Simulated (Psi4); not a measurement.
# C4H6 (Bicyclo[1.1.0]butane), step by step

We compute a structure relaxation (PBE0-D3(BJ)/6-31G**), then the harmonic vibrations, then the vertical excitations (TDA-PBE0/6-31G**) of C4H6 (Bicyclo[1.1.0]butane). 

The calculation is run with Psi4 1.11.

**Experimental background.**

NIST CCCBDB quotes, for the gas: dipole moment 0.68 D.

The runs below are set against these values where they give the same quantity.

## 1. The system as given

C4H6 has 10 atoms, charge 0, and is taken as a singlet. As SMILES, `C1C2CC12`. All atoms were displaced at random from a relaxed shape. The run starts from this shape.

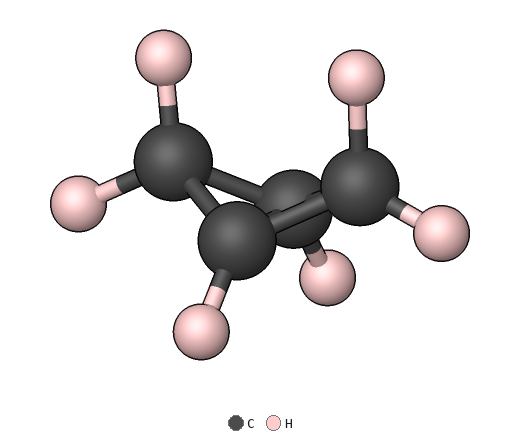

The structure, seen from a chosen angle (carbon dark grey, hydrogen pink).

## 2. A geometry optimisation at PBE0-D3(BJ)/6-31G(d,p) (density fitting, Cartesian functions) (run 1)

File run.py:

```python
import psi4

psi4.set_memory(1600000000)
psi4.set_num_threads(1)
psi4.core.set_output_file('run.log', False)

m = psi4.geometry("""
0 1
C     -0.481585     0.858818    -0.557270
C     -0.523477    -0.514239    -0.278530
C      0.197488    -0.550039     0.924369
C      0.695713     0.194916    -0.146151
H     -0.565258     1.349906    -1.493136
H     -0.906142     1.542019     0.333517
H     -0.746347    -1.258427    -1.058232
H     -0.260331    -0.081754     1.817007
H      0.809370    -1.550685     1.241233
H      1.704983     0.094313    -0.626734
units angstrom
""")

psi4.set_options({
    'basis': '6-31G**',
    'geom_maxiter': 60,
})

E, wfn = psi4.optimize('pbe0-d3bj', return_wfn=True)
print(f'pbe0-d3bj energy: {E:.10f} Eh')
m.save_xyz_file('final.xyz', False)
```

The run is started by

```
$ python run.py
```

run.log:

```text
[...]
  Running in c1 symmetry.
[...]
  Nuclear repulsion =  120.725209036045158
[...]
  Multiplicity = 1
[...]
  Nalpha       = 15
  Nbeta        = 15
[...]
    Number of basis functions: 90
[...]
   @DF-RKS iter   1:  -155.40989651762192    5.95168e-01   8.62317e-03 ADIIS/DIIS
[...]
   @DF-RKS iter   6:  -155.77542086702454   -5.40012e-12   6.66583e-09 DIIS
[...]
  @DF-RKS Final Energy:  -155.77542086702454
   => Energetics <=
    Nuclear Repulsion Energy =            116.6797018153370402
    One-Electron Energy =                -439.0915305099478587
    Two-Electron Energy =                 184.6861731212690927
    DFT Exchange-Correlation Energy =     -18.0447284822130953
    Empirical Dispersion Energy =          -0.0050368114697596
    VV10 Nonlocal Energy =                  0.0000000000000000
    Total Energy =                       -155.7754208670245362
[...]
 Multipole Moments:
 ------------------------------------------------------------------------------------
     Multipole            Electronic (a.u.)      Nuclear  (a.u.)        Total (a.u.)
 ------------------------------------------------------------------------------------
 L = 1.  Multiply by 2.5417464519 to convert [e a0] to [Debye]
 Dipole X            :          0.1581744           -0.0328792            0.1252952
 Dipole Y            :         -0.1970978            0.0396379           -0.1574599
 Dipole Z            :         -0.2834123            0.0575971           -0.2258151
 Magnitude           :                                                    0.3024648
[...]
  -Total Gradient:
     Atom            X                  Y                   Z
    ------   -----------------  -----------------  -----------------
       1       -0.000160770258    -0.000052949907    -0.000034812024
       2       -0.000113831506    -0.000003757001    -0.000094237115
       3        0.000036895337     0.000043074431    -0.000031658572
       4        0.000280908178     0.000036410437     0.000177339375
       5       -0.000001711832     0.000042048823     0.000001353820
       6        0.000005017731     0.000012725759    -0.000013884601
       7        0.000009522894    -0.000013453874     0.000017140614
       8        0.000003833090    -0.000011656572     0.000005682584
       9       -0.000016588208    -0.000015058491     0.000011564627
      10       -0.000039252344    -0.000042659956    -0.000045958310
[...]
    Final optimized geometry and variables:
    Molecular point group: c1
    Full point group: C1
    Geometry (in Angstrom), charge = 0, multiplicity = 1:
    C           -0.479434504303     0.944777162713    -0.502272770772
    C           -0.501775528544    -0.537508623838    -0.332477124398
    C            0.216988642084    -0.616956997857     0.973066838934
    C            0.767166951949     0.206137403518    -0.143476918620
    H           -0.551205982285     1.326273364228    -1.519359593542
    H           -0.961566621307     1.577083048640     0.248347740164
    H           -0.750028572205    -1.315961902692    -1.038762272973
    H           -0.206292122765    -0.116956740376     1.848586736355
    H            0.730212884860    -1.550491593260     1.197257307294
    H            1.703808121285     0.122335632500    -0.674630980693
[...]
```

On the terminal:

```text
Some dependencies such as QCElemental have not yet finished migration to pydantic v2. If issues are encountered please downgrade pydantic or upgrade QCElemental as appropriate
	Previous geometry is closer to target in internal coordinates, so using that one.

	Best geometry has RMS(Delta(q)) = 2.92e-04

	Previous geometry is closer to target in internal coordinates, so using that one.

	Best geometry has RMS(Delta(q)) = 1.76e-04

Optimizer: Optimization complete!
pbe0-d3bj energy: -155.7754208670 Eh
```

Wall time 2.4 min (1 thread of Intel Xeon Platinum 8259CL at 2.50GHz (Skylake/Cascade Lake), shared host); peak memory 0.82 GiB.

Step by step:

```
step  energy from the first frame kept (eV)  largest force (eV/Å)
   0                                 0.0000                7.5377
   1                                -1.0050                2.9368
   2                                -1.1551                0.5964
   3                                -1.1792                0.3236
   4                                -1.1836                0.1941
   5                                -1.1847                0.0940
   6                                -1.1851                0.0373
   7                                -1.1852                0.0257
   8                                -1.1853                0.0200
   9                                -1.1853                0.0172
```

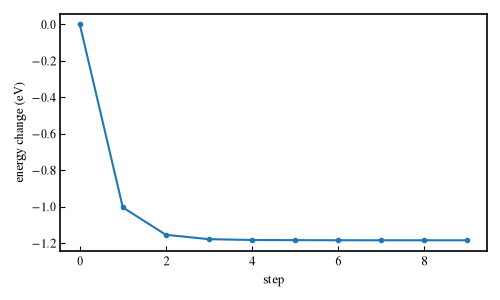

Energy along the run.

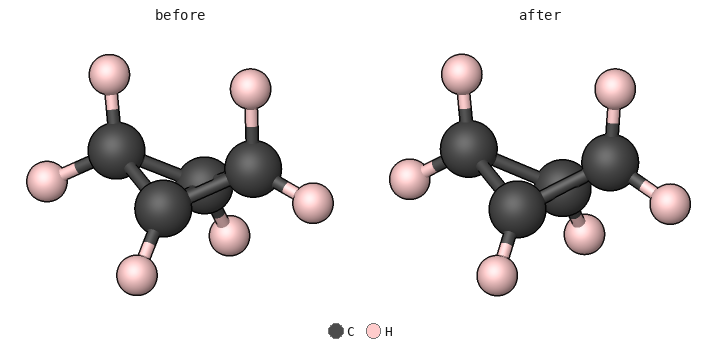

Before and after, at one scale.

After the run. Bond lengths: C1–C2 1.492 Å, C2–C3 1.492 Å, C1–C4 1.493 Å, C2–C4 1.483 Å, C3–C4 1.492 Å, C1–H5 1.089 Å, C1–H6 1.093 Å, C2–H7 1.080 Å, C3–H8 1.093 Å, C3–H9 1.089 Å, C4–H10 1.080 Å. Some angles: C1–C2–C3 98.3°, C1–C2–C4 60.2°, C3–C2–C4 60.2°, C2–C1–C4 59.6°, C2–C3–C4 59.6°, C1–C4–C2 60.2°, C1–C4–C3 98.3°, C2–C4–C3 60.2°, C1–C2–H7 130.2°, C3–C2–H7 130.1°.

## 3. Vibrational wavenumbers at PBE0-D3(BJ)/6-31G(d,p) (density fitting, Cartesian functions) (run 2)

File job.in:

```
memory 1600 mb

molecule geom {
  C     -0.503594     0.944215    -0.511074
  C     -0.525936    -0.538071    -0.341278
  C      0.192829    -0.617520     0.964266
  C      0.743007     0.205575    -0.152278
  H     -0.575366     1.325711    -1.528160
  H     -0.985727     1.576520     0.239547
  H     -0.774189    -1.316525    -1.047563
  H     -0.230452    -0.117519     1.839786
  H      0.706053    -1.551054     1.188456
  H      1.679648     0.121773    -0.683432
}

set {
  basis                      6-31G**
  t                          298.15
  rotational_symmetry_number 2
}

E = frequencies('pbe0-d3(bj)')
```

The run is started by

```
$ psi4 -i job.in -o job.out -n 1
```

job.out, shortened:

```text
[...]
  Running in c1 symmetry.
[...]
  Nuclear repulsion =  116.679688394697337
[...]
  Multiplicity = 1
[...]
  Nalpha       = 15
  Nbeta        = 15
[...]
    Number of basis functions: 90
[...]
   @DF-RKS iter   1:  -155.53948993362096    1.16806e-01   7.30080e-03 DIIS/ADIIS
[...]
   @DF-RKS iter  11:  -155.77541953401894   -5.68434e-13   1.20912e-09 DIIS
[...]
  @DF-RKS Final Energy:  -155.77541953401894
   => Energetics <=
    Nuclear Repulsion Energy =            116.6729902243837671
    One-Electron Energy =                -439.0784513079998419
    Two-Electron Energy =                 184.6794297080036813
    DFT Exchange-Correlation Energy =     -18.0443516504391930
    Empirical Dispersion Energy =          -0.0050365079674034
    VV10 Nonlocal Energy =                  0.0000000000000000
    Total Energy =                       -155.7754195340189369
[...]
  -Total Gradient:
     Atom            X                  Y                   Z
    ------   -----------------  -----------------  -----------------
       1       -0.000131677483    -0.000033681547    -0.000067394165
       2       -0.000067640404     0.000051604050    -0.000124456140
       3       -0.000087304130     0.000217556700    -0.000232734419
       4       -0.000295980511     0.000069706490     0.000584637403
       5       -0.000006539482     0.000050367293    -0.000000066514
       6        0.000001660991     0.000014493063    -0.000012318842
       7        0.000000599487    -0.000016114813     0.000017025048
       8        0.000028808398    -0.000090090277     0.000034399067
       9        0.000084482857    -0.000206092689     0.000252187695
      10        0.000477449060    -0.000063064939    -0.000458736050
[...]
  ==> Harmonic Vibrational Analysis <==
[...]
  Freq [cm^-1]                 433.9435            710.9031            784.0166
[...]
  IR activ [km/mol]             1.3111              8.7733             66.7644
[...]
  Freq [cm^-1]                 876.0617            910.7677            947.7076
[...]
  IR activ [km/mol]             0.0002              0.8916              0.0001
[...]
  Freq [cm^-1]                1192.4944           1192.6084           1331.6929
[...]
  Freq [cm^-1]                1349.5952           1503.2379           1549.8613
[...]
  Freq [cm^-1]                3092.2375           3096.2355           3202.7803
[...]
  Freq [cm^-1]                3205.0165           3277.0683           3290.2251
[...]
```

Standard output:

```text
Warning: used thermodynamics relations inappropriate for low-frequency modes: ['433.9435']
```

It took 14 min on 1 thread of Intel Xeon Platinum 8259CL at 2.50GHz (Skylake/Cascade Lake), shared host; peak memory 0.8 GiB.

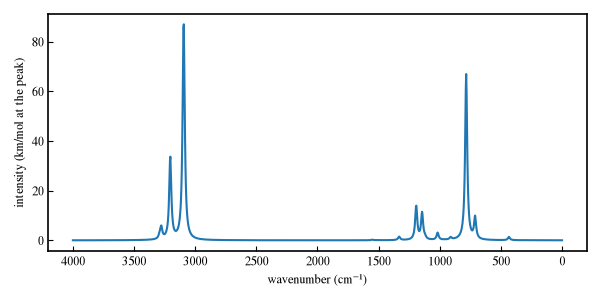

Harmonic infrared spectrum, unscaled, lines broadened by 10 cm⁻¹.

## 4. The vertical excitations at TDA-PBE0/6-31G(d,p) (density fitting, Cartesian functions, save jk yes) (run 3)

File c4h6.dat:

```
memory 1600 mb

molecule {
  0 1
  C     -0.95165474     1.78430775    -0.96578989
  C     -0.99387500    -1.01680683    -0.64492195
  C      0.36439400    -1.16694368     1.82219865
  C      1.40407974     0.38848045    -0.28776371
  H     -1.08728416     2.50523071    -2.88780387
  H     -1.86275406     2.97919103     0.45267822
  H     -1.46300518    -2.48787169    -1.97960717
  H     -0.43549116    -0.22207872     3.47669167
  H      1.33424680    -2.93106726     2.24585635
  H      3.17407471     0.23011762    -1.29149930
  units au
}

set basis 6-31G**
set save_jk true

from psi4.driver.procrouting.response.scf_response import tdscf_excitations
result, w = energy("pbe0", return_wfn=True)
states = tdscf_excitations(w, states=4, tda=True)
print_variables()
```

The run is started by

```
$ psi4 -i c4h6.dat -o c4h6.out -n 1
```

c4h6.out, shortened:

```text
[...]
  Running in c1 symmetry.
[...]
  Nuclear repulsion =  116.679688426638776
[...]
  Multiplicity = 1
[...]
  Nalpha       = 15
  Nbeta        = 15
[...]
    Number of basis functions: 90
[...]
   @DF-RKS iter   1:  -155.53445312220921    1.16806e-01   7.30080e-03 DIIS/ADIIS
[...]
   @DF-RKS iter   7:  -155.77038405233537   -1.57691e-07   8.35939e-07 DIIS
[...]
  @DF-RKS Final Energy:  -155.77038405233537
   => Energetics <=
    Nuclear Repulsion Energy =            116.6796884266387764
    One-Electron Energy =                -439.0911707573218337
    Two-Electron Energy =                 184.6858017588020004
    DFT Exchange-Correlation Energy =     -18.0447034804543200
    Empirical Dispersion Energy =           0.0000000000000000
    VV10 Nonlocal Energy =                  0.0000000000000000
    Total Energy =                       -155.7703840523353733
[...]
 Multipole Moments:
 ------------------------------------------------------------------------------------
     Multipole            Electronic (a.u.)      Nuclear  (a.u.)        Total (a.u.)
 ------------------------------------------------------------------------------------
 L = 1.  Multiply by 2.5417464519 to convert [e a0] to [Debye]
 Dipole X            :          0.1581680           -0.0328803            0.1252877
 Dipole Y            :         -0.1971040            0.0396372           -0.1574668
 Dipole Z            :         -0.2834166            0.0575980           -0.2258186
 Magnitude           :                                                    0.3024679
[...]
**********                               WARNING                                **********
**********       The names of excited state variables changed between 1.5       **********
[...]
**********                               WARNING                                **********
**********  Length-gauge rotatory strengths are **NOT** gauge-origin invariant  **********
[...]
                                    Excitation Energy         Total Energy        Oscillator Strength             Rotatory Strength
[...]
Excited State    1 (1 A):   0.31181 au   146.13 nm f = 0.0008
[...]
Excited State    2 (1 A):   0.33359 au   136.59 nm f = 0.0853
[...]
Excited State    3 (1 A):   0.34861 au   130.70 nm f = 0.1218
[...]
Excited State    4 (1 A):   0.35875 au   127.00 nm f = 0.0007
[...]
```

It took 41 s on 1 thread of Intel Xeon Platinum 8259CL at 2.50GHz (Skylake/Cascade Lake), shared host; peak memory 0.76 GiB.

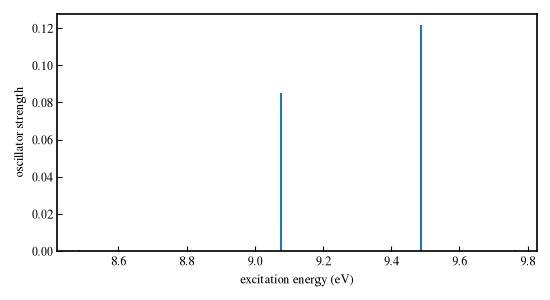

Vertical excitations as sticks.

The roots found:

```
excited state  energy (eV)  strength  label
            1        8.485    0.0008    A 1
            2        9.077    0.0853    A 1
            3        9.486    0.1218    A 1
            4        9.762    0.0007    A 1
```

## 5. Summary of results

| quantity | value |
| --- | --- |
| run 1, PBE0-D3(BJ)/6-31G**: total energy at the end | -155.77542 Eh |
| run 1, PBE0-D3(BJ)/6-31G**: dipole moment | 0.77 D |
| run 1, PBE0-D3(BJ)/6-31G**: HOMO energy | -6.78 eV |
| run 1, PBE0-D3(BJ)/6-31G**: LUMO energy | 3.00 eV |
| run 1, PBE0-D3(BJ)/6-31G**: HOMO–LUMO gap | 9.78 eV |
| run 1, PBE0-D3(BJ)/6-31G**: dispersion energy | -13.22 kJ/mol |
| run 2, PBE0-D3(BJ)/6-31G**: lowest harmonic wavenumber | 434 cm⁻¹ |
| run 2, PBE0-D3(BJ)/6-31G**: highest harmonic wavenumber | 3290 cm⁻¹ |
| run 2, PBE0-D3(BJ)/6-31G**: zero-point energy | 229.7 kJ/mol |
| run 2, PBE0-D3(BJ)/6-31G**: ideal-gas entropy at 298.15 K (symmetry number 2 as used) | 61.8 cal/(mol K) |
| run 3, TDA-PBE0/6-31G**: ground-state or mean-field energy | -155.77038 Eh |
| run 3, TDA-PBE0/6-31G**: dipole moment (PBE0 Kohn–Sham density) | 0.77 D |
| run 3, TDA-PBE0/6-31G**: HOMO energy (PBE0 Kohn–Sham orbitals) | -6.78 eV |
| run 3, TDA-PBE0/6-31G**: LUMO energy (PBE0 Kohn–Sham orbitals) | 3.00 eV |
| run 3, TDA-PBE0/6-31G**: HOMO–LUMO gap (PBE0 Kohn–Sham orbitals) | 9.78 eV |
| run 3, TDA-PBE0/6-31G**: lowest excitation energy | 8.48 eV |

**Reading.** The optimisation (run 1, PBE0-D3(BJ)/6-31G**) took 10 steps and changed the energy by -1.185 eV. All 24 modes (run 2, PBE0-D3(BJ)/6-31G**) are real, so the shape is a minimum at this level. At PBE0-D3(BJ)/6-31G**: The measured dipole moment is 0.68 D (NIST CCCBDB); the computed value is 0.09 D (13 %) too high. The brightest of the 4 transitions from the ground state lies at 9.49 eV (131 nm, f = 0.122); the lowest, at 8.48 eV, has f = 0.001. The basis has no diffuse functions, so Rydberg states are missing or pushed up, and the true lowest state may lie lower. Roots above 6.8 eV lie over the negative of the HOMO energy, where those of Rydberg kind are poorly described; valence roots are less touched.
